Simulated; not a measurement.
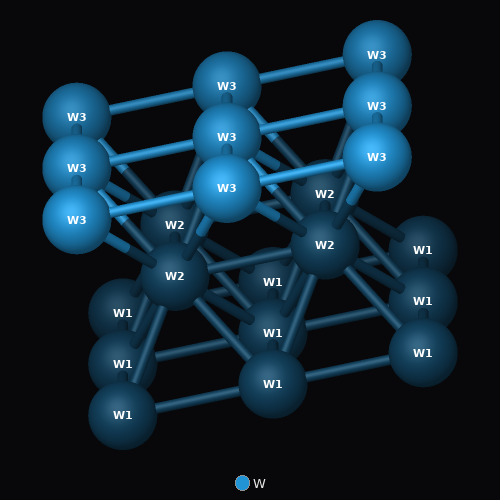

The system is N on a W(100) slab cut from the Fm-3m phase, its upper half relaxed before the scan (3 atoms of substrate and one adsorbate in a 1 × 1 cell); the picture shows it without the atoms that are moved over the map. N is moved over the surface cell; relaxed at each place: the height of the adsorbate's atoms; substrate rigid; the origin of the map has the adsorbate above W3. Places are given modulo a cell vector. The map is drawn in real space over the plane of the surface. The scan uses a 6 × 6 grid; 10 points were computed and 26 follow by symmetry. Energies: eV, counted from the lowest grid point. With one adsorbate in each 1 × 1 cell, its nearest image is 2.9 Å away, so neighbouring adsorbates interact. The calculation used an electronic-structure code, DFT PBE, scalar-relativistic, plane waves, PAW. Settings: cutoff 420 eV, k-mesh 9×9×1, gaussian smearing 0.1 eV, no spin polarisation.

Range: position of N4 along the first surface vector from 0.000 to 0.833; position of N4 along the second surface vector from 0.000 to 0.833.

Question: Predict the map.

Answer: The lowest grid point is at a fourfold hollow over a second-layer W atom, (3/6, 3/6) of the cell vectors. There is a further well near a bridge site between two W atoms, (0/6, 3/6) of the cell vectors (1.54 eV above the lowest at that grid point). The highest grid point, the top site over a surface W atom, (0/6, 0/6) of the cell vectors, lies 2.84 eV above the lowest. On the interpolated surface the easiest way out of the lowest well to the well at a bridge site between two W atoms, (0/6, 3/6) of the cell vectors passes a barrier of about 1.6 eV. At the lowest point the adsorbate has 4 W at 2.06 Å as nearest neighbours, at the highest 1 W at 1.72 Å. Its relaxed height above the top atom is 0.41 Å at the lowest and 1.72 Å at the highest point.

```csv
"second ↓, first →",0/6,1/6,2/6,3/6,4/6,5/6
5/6,2.66,2.51,2.19,1.62,2.19,2.51
4/6,2.23,2.19,2.09,1.17,2.09,2.19
3/6,1.54,1.62,1.17,0.00,1.17,1.62
2/6,2.23,2.19,2.09,1.17,2.09,2.19
1/6,2.66,2.51,2.19,1.62,2.19,2.51
0/6,2.84,2.66,2.23,1.54,2.23,2.66
```

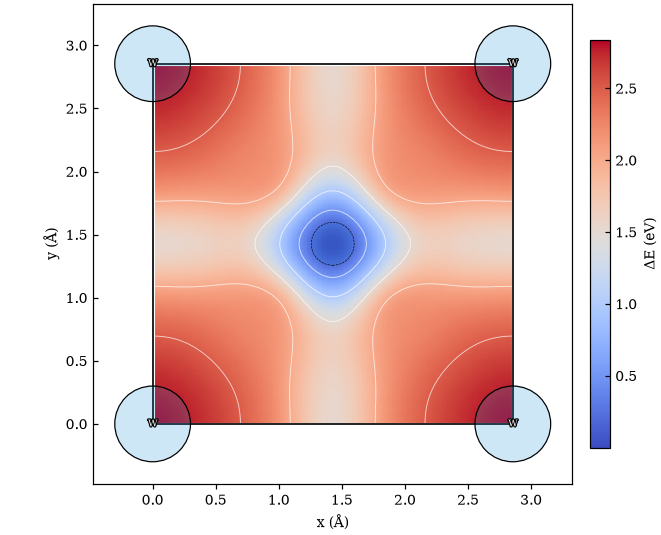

The picture shows a smooth colour map with a few white contour lines, labelled circles for the atoms of the top layer and small ones for the second layer, the outline of one cell of the plane. Between grid points the surface is interpolated.

Each point was launched as `dft run input.yaml --threads 1 --pin off --max-ram 3072MiB --backend cpu --events-out ev --progress --plain --runs-dir out`. The whole map (10 points run) took 10 min on 1 thread of Arm Neoverse V1, with other jobs on the host.

PAW datasets: the set soft_1.
